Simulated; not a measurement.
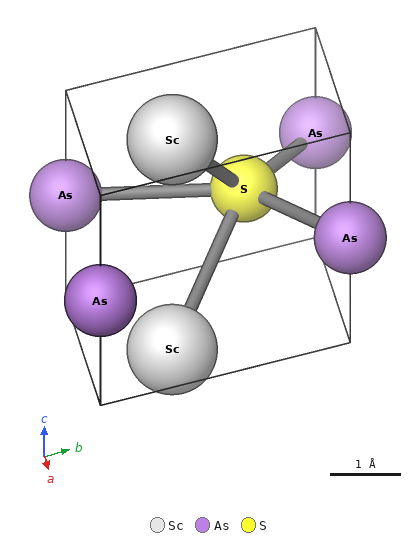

Fig. 1: The structure as given in the input (ball-and-stick view of the cell of the calculation, seen at an oblique angle). An atom can appear more than once, as a periodic image.

# ScAsS: band-structure calculation

System: ScAsS (P-6m2, 3 atoms in the cell).
Method: DFT PBE, scalar-relativistic, plane waves, PAW, no spin polarisation.

The structure was made by a generator, so it may or may not be a known phase.

**Input**
```yaml
crystal:
  lattice:
    - [4.4871009692, 0.0, 0.0]
    - [-2.2435504846, 3.8859434286, 0.0]
    - [0.0, 0.0, 3.2271261781]
  atoms:
    - { symbol: Sc, position: [0.6666666667, 0.3333333333, 0.0] }
    - { symbol: As, position: [0.0, 0.0, 0.5] }
    - { symbol: S, position: [0.3333333333, 0.6666666667, 0.5] }
basis:
  ecutwfc: 420
kpoints:
  mp_grid: { grid: [12, 12, 14] }
  band_path:
    path:
      - [[0.0, 0.0, 0.0], [0.5, 0.0, 0.0], [0.33333333, 0.33333333, 0.0], [0.0, 0.0, 0.0], [0.0, 0.0, 0.5], [0.5, 0.0, 0.5], [0.33333333, 0.33333333, 0.5], [0.0, 0.0, 0.5]]
      - [[0.5, 0.0, 0.5], [0.5, 0.0, 0.0]]
      - [[0.33333333, 0.33333333, 0.5], [0.33333333, 0.33333333, 0.0]]
    npoints: 14
hamiltonian:
  xc: pbe
scf:
  occupations: { method: gaussian, width: 0.1 }
  n_extra_bands: 7
output:
  forces: true
  stress: true
  eigenvalues: true
  populations: true
  dos: { projected: true, de: 0.02, nscf_kmesh: { grid: [15, 15, 17] } }
  bader: true
```

Machine: 1 thread of Intel Xeon @ 2.50GHz (Skylake/Cascade Lake), 189 GiB of memory available, shared host.

Command:
```bash
dft run input.yaml --threads 1 --pin off --max-ram 2560MiB --backend cpu --events-out ev --progress --plain --runs-dir out
```

**The program's output**
```
scf.n_extra_bands = 7 over 16 filled bands (N_el = 32.0): the run solves 23 bands
Engine: dft, x86_64-unknown-linux-gnu
Pseudopotentials: kind: paw
Pseudopotential: Sc, paw, valence charge 11, recommended cutoff 420 eV (normal), Sc.paw
Pseudopotential: As, paw, valence charge 15, recommended cutoff 420 eV (normal), As.paw
Pseudopotential: S, paw, valence charge 6, recommended cutoff 420 eV (normal), S.paw
Functional definition: PBE
  parameter kappa = 0.804
  parameter beta = 0.06672455060314922
  exchange = pbe_x(kappa = kappa, mu = beta*pi^2/3)
  correlation = pbe_c(beta = beta)
Crystal: 3 atoms, lattice volume = 56.270 Å³
Basis set: ecut = 420 eV, 1085 PW (Γ), exchange–correlation on 60×60×48 points (8 copies of the dense FFT grid, shifted against one another)
Bands: 23, of which v1, the nominal top of the filled ones, is band 16 counted from 1 (15 counted from 0)
Symmetry: 12 space group operations
Space group: P-6m2 (ITA 187), of the structure as read, at distance tolerance 3.8e-5 Å
k-points: 152 of 2016 (time reversal used)
Non-local potential: Sc, projectors of the file, l = 0: 3, l = 1: 2, l = 2: 3, l = 3: 1
Non-local potential: As, projectors of the file, l = 0: 2, l = 1: 2, l = 2: 3, l = 3: 1
Non-local potential: S, projectors of the file, l = 0: 2, l = 1: 2, l = 2: 2
PAW form: soft (Blöchl's): semilocal exchange-correlation on the pseudo side does not see the compensation charge
PAW one-centre angular grid: Sc, 590 points (default); XC on 64 Gauss nodes
PAW one-centre angular grid: As, 590 points (default); XC on 64 Gauss nodes
PAW one-centre angular grid: S, 110 points (default); XC on 64 Gauss nodes
Initial density: superposition of atomic densities (neutral atoms: chi_scale 0, normalization atom), corrected by the library's trained network
Initial wavefunctions: pseudopotential atomic-orbital guess
Functional: x = pbe(κ = 0.804, μ = 0.2195149727645171), c = pbe(β = 0.06672455060314922)
SCF iter   1: F=—  HF=-7895.307054 eV  |F-HF|=—  |Δ(HF+E_count)|=         —  Δρ=5.79e-3  dr2=2.12e-2  ethr=1.77e-3  ⟨swp⟩=5.1  Hψ=15159  notcnv=0
preconditioner: auto → none  [metal: Δε(μ)=0.008 eV  Ē_g=8.327 eV  σ=0.100 eV  W_gap=0.05  n_scr=8 (ndim 8)  ℏωp=18.5 eV  f_vac=0.000  D(μ)=1.79/eV (n_scr^D=8)  sad-step TF]
SCF iter   2: F=—  HF=-7895.304162 eV  |F-HF|=—  |Δ(HF+E_count)|=   2.89e-3  Δρ=3.68e-3  dr2=1.21e-2  ethr=6.61e-5  ⟨swp⟩=1.0  Hψ=4712  notcnv=0
SCF iter   3: F=—  HF=-7895.302556 eV  |F-HF|=—  |Δ(HF+E_count)|=   1.61e-3  Δρ=4.93e-4  dr2=2.30e-4  ethr=3.79e-5  ⟨swp⟩=1.6  Hψ=3435  notcnv=0
SCF iter   4: F=—  HF=-7895.302533 eV  |F-HF|=—  |Δ(HF+E_count)|=   2.31e-5  Δρ=1.21e-4  dr2=9.37e-6  ethr=7.18e-7  ⟨swp⟩=2.0  Hψ=5565  notcnv=0
SCF iter   5: F=—  HF=-7895.302543 eV  |F-HF|=—  |Δ(HF+E_count)|=   1.00e-5  Δρ=3.79e-5  dr2=7.03e-7  ethr=2.93e-8  ⟨swp⟩=2.0  Hψ=5579  notcnv=0
SCF iter   6: F=-7895.302543 eV  HF=-7895.302543 eV  |F-HF|=1.56e-8  |Δ(HF+E_count)|=   1.71e-7  Δρ=9.27e-6  dr2=2.82e-8  ethr=3.13e-10  ⟨swp⟩=7.2  Hψ=15708  notcnv=0
SCF 1 converged in 6 iterations: F = -7895.302543 eV  dr2 = 2.82e-8
  greatest PAW one-centre occupation: 0.999 electrons in one spin orbital (limit 2), on the As atom at site 1 (counted from 0), in its partial waves of l = 2
NSCF: frozen V_eff on 129 k-points
NSCF: frozen V_eff on 243 k-points
SCF converged after 6 iterations
Free energy (F): -7895.302543 eV
Harris-Foulkes:  -7895.302543 eV  (|F-HF|=1.56e-8)
Internal energy: -7895.293075 eV  (E = F + TS)
E sigma→0 (E₀):  -7895.297809 eV
Entropy (-TS):   -0.009468 eV (-3.156 meV/atom)
Fermi energy:    11.445320 eV
--- Per-component energies (eV) ---
  E_band       = -348.953059
  E_kinetic    = 471.100598
  E_local      = -2550.764429  (includes V_loc(G=0)·N_el)
  E_nonlocal   = -559.167872
  E_hartree    = 1237.586328
  E_xc         = -282.025467
  E_vxc        = -297.686845  (∫ρ·V_xc dr)
  E_paw        = -3389.984384  (= ΣΔE_a)
  E_vpaw       = 112.388942  (= ΣTr[D̂ρ^β])
  E_aug_tail   = 0.000018  (compensation charges beyond the density's cutoff)
  E_ewald      = -2822.037867
  E_smearing   = -0.009468  (= −TS)
  E_closure    = 0.000000  (closes the sum)
  Σ components = -7895.302543   (vs F -7895.302543, Δ=0.00e0)
--- Forces (eV/Å), atoms counted from 1 ---
  atom   1  Sc    -0.00000000     0.00000000    -0.00000000
  atom   2  As    -0.00000000    -0.00000000     0.00000000
  atom   3  S      0.00000000     0.00000000    -0.00000000
  max |Σ_I F_I| component: 1.76e-16 eV/Å
--- Stress (GPa, compression-positive) ---
       -0.003282      -0.000000      -0.000000
        0.000000      -0.003282       0.000000
       -0.000000       0.000000       0.006934
  P = ⅓ Tr σ = 0.0001 GPa (0.001 kbar)
--- Band table (eV; the first three rows and the last of 152) ---
  k-point 0: bands = ["-38.8911", "-24.4328", "-24.4328", "-24.4064", "-24.4064", "-24.4050", "-17.5003", "-17.5003", "-17.3988", "-3.7698", "2.1246", "5.8751", "5.8751", "9.7501", "10.1272", "10.1272", "10.5712", "13.3436", "13.3436", "13.9941", "13.9941", "14.4506", "14.4523"]
  k-point 1: bands = ["-38.8900", "-24.4328", "-24.4328", "-24.4066", "-24.4066", "-24.4043", "-17.4989", "-17.4989", "-17.4108", "-3.7259", "2.1691", "5.9197", "5.9197", "9.2479", "10.0753", "10.0753", "10.7945", "13.4141", "13.4141", "13.9331", "13.9331", "13.9390", "14.9946"]
  k-point 2: bands = ["-38.8869", "-24.4327", "-24.4327", "-24.4073", "-24.4073", "-24.4021", "-17.4951", "-17.4951", "-17.4444", "-3.5987", "2.2989", "6.0494", "6.0494", "8.2654", "9.9393", "9.9393", "11.1938", "13.1670", "13.4914", "13.4914", "13.8719", "13.8719", "15.6840"]
  k-point 151: bands = ["-38.8679", "-24.4321", "-24.4320", "-24.4113", "-24.4108", "-24.3892", "-17.6304", "-17.4814", "-17.4801", "-1.7800", "0.5396", "5.5311", "6.2877", "7.0275", "9.6772", "10.2425", "11.9799", "13.3042", "13.4091", "13.6189", "14.8653", "14.9904", "15.4129"]
--- Löwdin populations: 3 sites ---
  site symbol       q [e]
     0     Sc     10.2908
     1     As     15.2215
     2      S      6.2782
  spilling = 0.006549 (of n_electrons = 32.000000)
--- Bader charges: 3 sites ---
  site symbol  charge [e]  shift [e]
     0     Sc      1.4985     0.0001
     1     As     -0.5608     0.0008
     2      S     -0.9377     0.0007
  estimated error of the sums over rays = 4.7e-4 e
```

**File bader_charges.tsv**
```
# site	symbol	x_ang	y_ang	z_ang	partial_charge_e	electrons	volume_ang3	relative_density_drop	shared_charge_e	partial_wave_shift_e
# quadrature_error_electrons = 4.7e-4
0	Sc	2.2436	1.2953	0.0000	1.49849	19.50151	12.64	-	1.49849	0.00010
1	As	0.0000	0.0000	1.6136	-0.56078	33.56078	22.32	-	-0.56078	0.00082
2	S	0.0000	2.5906	1.6136	-0.93771	16.93771	21.31	-	-0.93771	0.00072
```

**File populations.tsv**
```
# site	symbol	l	j	q
# orbitals = lowdin
# n_electrons = 32.000000
# spilling = 0.006549
0	Sc	0_3S	-	1.981002
0	Sc	0_4S	-	0.464113
0	Sc	1_3P	-	5.993920
0	Sc	2_3D	-	1.851758
1	As	0_4S	-	1.807990
1	As	1_4P	-	3.414600
1	As	2_3D	-	9.998889
2	S	0_3S	-	1.864144
2	S	1_3P	-	4.414008
```

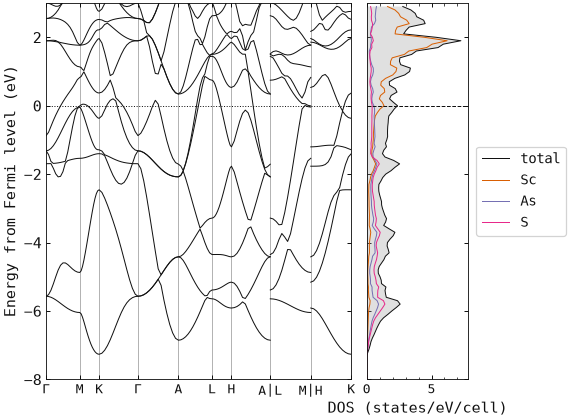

Fig. 2: Band structure along Γ–M–K–Γ–A–L–H–A|L–M|H–K and density of states (projected on Löwdin-orthogonalised atomic shells), with energies from the Fermi level. Bands cross the Fermi level: a metal at this level of theory.

**Results in brief**

- outcome: converged
- space group (tolerance 0.01 Å): P-6m2 (187)
- electrons treated: 32
- free energy: −7895.3025 eV
- Fermi energy: 11.445 eV
- gap on the k-point mesh: none (metallic)
- pressure: 0.00 GPa
- largest force (length of the vector): under 0.001 eV/Å
- wall time: 1.8 min
- peak memory: 0.52 GiB
